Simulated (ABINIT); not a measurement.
## Run report: Rh, workfunction calculation (part 1 of 2)

- system: Rh (slab, 6 atoms in the cell)
- method: Kohn-Sham DFT of a periodic cell, PBE, JTH PAW PBE v2.0, no spin polarisation (ABINIT 10.8.3)

The structure derives from an entry of the Crystallography Open Database.

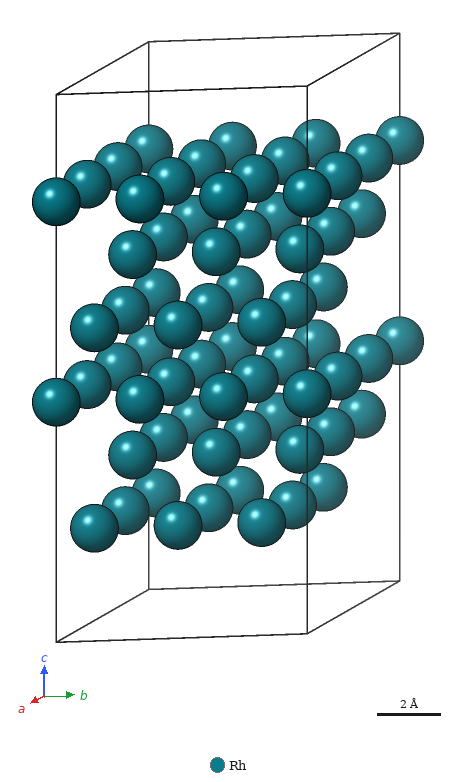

The structure (spheres-only view of the 3 × 3 repeat of the cell, with the vacuum cut short, seen slightly off an axis). An atom can appear more than once, as a periodic image.

### Input
```
# Pseudopotentials
pp_dirpath "./"
pseudos "Rh.GGA_PBE-JTH.xml"

# Structure
acell 3*1.0
rprim
     5.0818473369     0.0000000000     0.0000000000
    -2.5409236685     4.4010088908     0.0000000000
     0.0000000000     0.0000000000    49.0924467357
ntypat 1
znucl 45
natom 6
typat 1 1 1 1 1 1
xred
     0.6666666700     0.3333333300     0.2907112700
     0.3333333300     0.6666666700     0.3740919000
     0.0000000000     0.0000000000     0.4575996400
     0.6666666700     0.3333333300     0.5424003600
     0.3333333300     0.6666666700     0.6259081000
     0.0000000000     0.0000000000     0.7092887300
chkprim 0
chksymtnons 0
tolsym 1.0e-6

# Plane-wave basis
ecut 16.0
pawecutdg 32.0
pawxcdev 0

# k points
kptopt 1
ngkpt 11 11 1
nshiftk 1
shiftk 0.0 0.0 0.0

# Exchange and correlation
ixc 11

# Bands and occupations
nband 62
occopt 3
tsmear 0.05 eV

# SCF cycle
nstep 120
tolvrs 1.0e-9

# Output
iomode 3
prtwf 0
prteig 0
prtebands 0
enunit 2
prtden 1
prtvha 1
prtvclmb 1
prtpot 1
```

Hardware: 4 threads of Arm Neoverse V2, 24 GiB of memory available, shared host.

Launched with:
```bash
mpirun --bind-to none -np 4 abinit run.abi > log 2>&1
```

### What the program printed
```
.Version 10.8.3 of ABINIT
 Symmetries : space group P-3 m 1 (#164); Bravais hP (primitive hexag.)
================================================================================
 Values of the parameters that define the memory need of the present run
     intxc =       0    ionmov =       0      iscf =      17    lmnmax =      18
     lnmax =       6     mgfft =     180  mpssoang =       3    mqgrid =   12502
     natom =       6  nloc_mem =       2    nspden =       1   nspinor =       1
    nsppol =       1      nsym =      12    n1xccc =       1    ntypat =       1
    occopt =       3   xclevel =       2
       mpw =        3406          nfft =       72000          nkpt =          16
Pmy_natom=         2
 PAW method is used; the additional fine FFT grid is defined by:
   mgfftf=       256    nfftf =    186624
================================================================================
================================================================================

--------------------------------------------------------------------------------
------------- Echo of variables that govern the present computation ------------
--------------------------------------------------------------------------------
 -outvars: echo values of preprocessed input variables --------
            acell      1.0000000000E+00  1.0000000000E+00  1.0000000000E+00 Bohr
              amu      1.02905500E+02
          chkprim           0
      chksymtnons           0
             ecut      1.60000000E+01 Hartree
           enunit           2
              ixc          11
         kptrlatt       11    0    0      0   11    0      0    0    1
          kptrlen      5.59003207E+01
            natom           6
            nband          62
            ngfft          20      20     180
          ngfftdg          27      27     256
             nkpt          16
            nstep         120
             nsym          12
           ntypat           1
           occopt           3
        pawecutdg      3.20000000E+01 Hartree
         pawxcdev           0
        prtebands           0
           prteig           0
           prtpot           1
         prtvclmb           1
           prtvha           1
            prtwf           0
            rprim      5.0818473369E+00  0.0000000000E+00  0.0000000000E+00
                      -2.5409236685E+00  4.4010088908E+00  0.0000000000E+00
                       0.0000000000E+00  0.0000000000E+00  4.9092446736E+01
          spgroup         164
           tolsym      1.00000000E-06
           tolvrs      1.00000000E-09
           tsmear      1.83746611E-03 Hartree
            typat      1  1  1  1  1  1
           useylm           1
           xangst      1.3445989058E+00  7.7630453226E-01  7.5522729682E+00
                       6.7053556826E-09  1.5526090684E+00  9.7183853381E+00
                       6.7229946101E-09 -3.8815226032E-09  1.1887799848E+01
                       1.3445989058E+00  7.7630453226E-01  1.4090804174E+01
                       6.7053556826E-09  1.5526090684E+00  1.6260218684E+01
                       6.7229946101E-09 -3.8815226032E-09  1.8426331054E+01
            xcart      2.5409236811E+00  1.4670029563E+00  1.4271727538E+01
                       1.2671285817E-08  2.9340059199E+00  1.8365086675E+01
                       1.2704618559E-08 -7.3350146716E-09  2.2464685953E+01
                       2.5409236811E+00  1.4670029563E+00  2.6627760783E+01
                       1.2671285817E-08  2.9340059199E+00  3.0727360061E+01
                       1.2704618559E-08 -7.3350146716E-09  3.4820719198E+01
             xred      6.6666666833E-01  3.3333333167E-01  2.9071127000E-01
                       3.3333333500E-01  6.6666666500E-01  3.7409190000E-01
                       1.6666667259E-09 -1.6666666334E-09  4.5759964000E-01
                       6.6666666833E-01  3.3333333167E-01  5.4240036000E-01
                       3.3333333500E-01  6.6666666500E-01  6.2590810000E-01
                       1.6666667259E-09 -1.6666666334E-09  7.0928873000E-01
            znucl       45.00000

================================================================================

 chkinp: Checking input parameters for consistency.

================================================================================
== DATASET  1 ==================================================================

--- !DatasetInfo
iteration_state: {dtset: 1, }
dimensions: {natom: 6, nkpt: 16, mband: 62, nsppol: 1, nspinor: 1, nspden: 1, mpw: 3406, }
cutoff_energies: {ecut:  16.0, pawecutdg:  32.0, }
electrons: {nelect:   1.02000000E+02, charge:   0.00000000E+00, occopt:   3.00000000E+00, tsmear:   1.83746611E-03, }
meta: {optdriver: 0, ionmov: 0, optcell: 0, iscf: 17, paral_kgb: 0, }
...

 Exchange-correlation functional for the present dataset will be:
  GGA: Perdew-Burke-Ernzerhof functional - ixc=11
  J.P.Perdew, K.Burke, M.Ernzerhof, PRL 77, 3865 (1996)

 Real(R)+Recip(G) space primitive vectors, cartesian coordinates (Bohr,Bohr^-1):
 R(1)=  5.0818473  0.0000000  0.0000000  G(1)=  0.1967788  0.1136103  0.0000000
 R(2)= -2.5409237  4.4010089  0.0000000  G(2)=  0.0000000  0.2272206  0.0000000
 R(3)=  0.0000000  0.0000000 49.0924467  G(3)=  0.0000000  0.0000000  0.0203697
 Unit cell volume ucvol=  1.0979651E+03 bohr^3
 Angles (23,13,12)=  9.00000000E+01  9.00000000E+01  1.20000000E+02 degrees

 Coarse grid specifications (used for wave-functions):

 getcut: wavevector=  0.0000  0.0000  0.0000  ngfft=  20  20 180
         ecut(hartree)=     16.000   => boxcut(ratio)=   2.03626

 Fine grid specifications (used for densities):

 getcut: wavevector=  0.0000  0.0000  0.0000  ngfft=  27  27 256
         ecut(hartree)=     32.000   => boxcut(ratio)=   2.01113

--- Pseudopotential description ------------------------------------------------
- pspini: atom type   1  psp file is ./Rh.GGA_PBE-JTH.xml
 Pseudopotential format is: paw10
 basis_size (lnmax)=  6 (lmn_size= 18), orbitals=   0   0   1   1   2   2
 Spheres core radius: rc_sph= 2.21251062
 Shapefunction is SIN type: shapef(r)=[sin(pi*r/rshp)/(pi*r/rshp)]**2
 Radius for shape functions =  2.00372819
 Compensation charge density is not taken into account in XC energy/potential

   1.34754837E+04                                ecore*ucvol(ha*bohr**3)
--------------------------------------------------------------------------------

================================================================================

--- !BeginCycle
iteration_state: {dtset: 1, }
solver: {iscf: 17, nstep: 120, nline: 4, wfoptalg: 10, }
tolerances: {tolvrs: 1.00E-09, }
...

     iter   Etot(hartree)      deltaE(h)  residm     nres2
 ETOT  1  -659.67726361649    -6.597E+02 3.364E+00 5.869E+01
 ETOT  2  -668.57857235250    -8.901E+00 6.337E-02 3.358E+01
 ETOT  3  -668.54804174982     3.053E-02 7.876E-02 3.720E+01
 ETOT  4  -668.48219570076     6.585E-02 1.337E-02 7.617E+00
 ETOT  5  -668.48078383826     1.412E-03 1.138E-02 4.972E+00
 ETOT  6  -668.46909978186     1.168E-02 4.079E-03 1.618E+00
 ETOT  7  -668.46476081360     4.339E-03 1.784E-03 7.677E-02
 ETOT  8  -668.46420860735     5.522E-04 1.375E-03 4.913E-02
 ETOT  9  -668.46349875810     7.098E-04 1.379E-03 3.803E-02
 ETOT 10  -668.46264772565     8.510E-04 8.760E-04 1.229E-02
 ETOT 11  -668.46240573973     2.420E-04 1.264E-03 8.493E-03
 ETOT 12  -668.46193866308     4.671E-04 8.504E-04 5.388E-03
 ETOT 13  -668.46160574763     3.329E-04 7.607E-03 3.531E-03
 ETOT 14  -668.46148399978     1.217E-04 2.296E-03 3.018E-03
 ETOT 15  -668.46131070743     1.733E-04 1.365E-03 2.541E-03
 ETOT 16  -668.46108999066     2.207E-04 2.091E-03 1.890E-03
 ETOT 17  -668.46101501468     7.498E-05 1.900E-03 1.663E-03
 ETOT 18  -668.46078869306     2.263E-04 2.254E-03 1.287E-03
 ETOT 19  -668.46066729183     1.214E-04 1.469E-03 1.142E-03
 ETOT 20  -668.46056266299     1.046E-04 1.198E-03 1.019E-03
 ETOT 21  -668.46044939377     1.133E-04 2.206E-03 8.866E-04
 ETOT 22  -668.46036130322     8.809E-05 4.423E-04 7.749E-04
 ETOT 23  -668.46016648424     1.948E-04 3.443E-04 5.041E-04
 ETOT 24  -668.46004301434     1.235E-04 9.586E-04 3.180E-04
 ETOT 25  -668.45994883685     9.418E-05 4.252E-04 1.566E-04
 ETOT 26  -668.45990926447     3.957E-05 1.478E-03 4.644E-05
 ETOT 27  -668.45991298469    -3.720E-06 5.732E-05 6.002E-06
 ETOT 28  -668.45991711555    -4.131E-06 2.156E-04 1.537E-06
 ETOT 29  -668.45991678258     3.330E-07 9.140E-05 1.141E-06
 ETOT 30  -668.45991693932    -1.567E-07 2.393E-05 8.625E-07
 ETOT 31  -668.45991740023    -4.609E-07 4.773E-04 3.654E-07
 ETOT 32  -668.45991675036     6.499E-07 1.568E-04 4.931E-07
 ETOT 33  -668.45991636055     3.898E-07 2.707E-05 3.724E-07
 ETOT 34  -668.45991652466    -1.641E-07 2.869E-04 2.791E-07
 ETOT 35  -668.45991663429    -1.096E-07 4.190E-05 2.265E-07
 ETOT 36  -668.45991755181    -9.175E-07 1.060E-05 5.524E-08
 ETOT 37  -668.45991793017    -3.784E-07 7.361E-06 1.317E-08
 ETOT 38  -668.45991789372     3.646E-08 5.821E-06 1.596E-08
 ETOT 39  -668.45991789288     8.390E-10 2.880E-05 1.561E-08
 ETOT 40  -668.45991812656    -2.337E-07 1.659E-04 1.024E-09
 ETOT 41  -668.45991811999     6.561E-09 9.899E-05 1.175E-09
 ETOT 42  -668.45991815394    -3.394E-08 2.482E-04 1.680E-10

 At SCF step   42       nres2   =  1.68E-10 < tolvrs=  1.00E-09 =>converged.

 Cartesian components of stress tensor (hartree/bohr^3)
  sigma(1 1)= -1.87880155E-05  sigma(3 2)=  0.00000000E+00
  sigma(2 2)= -1.87880099E-05  sigma(3 1)=  0.00000000E+00
  sigma(3 3)= -7.91495073E-05  sigma(2 1)=  1.26780406E-13
```

Timing: the ABINIT run behind this took 2.3 min of wall time on 4 MPI ranks of Arm Neoverse V2. The machine was shared with other jobs, which can slow a run.
